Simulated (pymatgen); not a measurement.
# Sr₂MnGe₂O₇ seen with X-rays and with neutrons

Sr₂MnGe₂O₇ (space group P4̄2₁m, No. 113), with a = 8.068 Å and c = 5.389 Å. The two patterns below are simulations from the same structure, for Mo Kα radiation (0.7107 Å) and neutrons of 1.1545 Å (without magnetic scattering). The axis d doesn’t depend on the wavelength, so lines of the same planes stand at the same place.

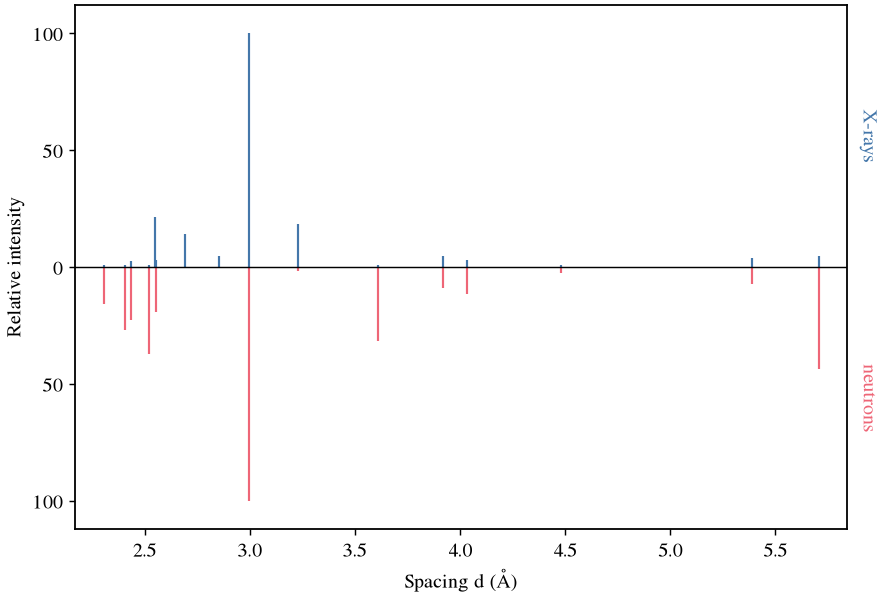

(211), at d = 2.998 Å, is the strongest line with both in the range shown. (110) goes from 5 % with X-rays to 43 % with neutrons. X-rays scatter from electrons, so Sr with 38 of them outweighs O with 8, and the atoms' scattering falls off towards small d. Neutrons scatter from nuclei, without such a fall-off, and with scattering lengths that have nothing to do with the number of electrons: 7.0 fm for Sr, 8.2 fm for Ge, −3.7 fm for Mn and 5.8 fm for O. The negative sign of Mn means a phase opposite to that of the other nuclei. The X-ray pattern was computed with B factors of 1.2 to 2.0 Å², the neutron pattern with B factors of 1.3 to 1.8 Å². Both patterns are scaled to their strongest line in the range shown; lines under about 0.5 % are missing.

Measured cost of the runs behind these results (pymatgen, Sr2MnGe2O7), all on 1 thread of Arm Neoverse V1, shared host:

| run | wall time |
| --- | --- |
| X-ray powder pattern | 1.4 s |
| neutron powder pattern | 1.4 s |
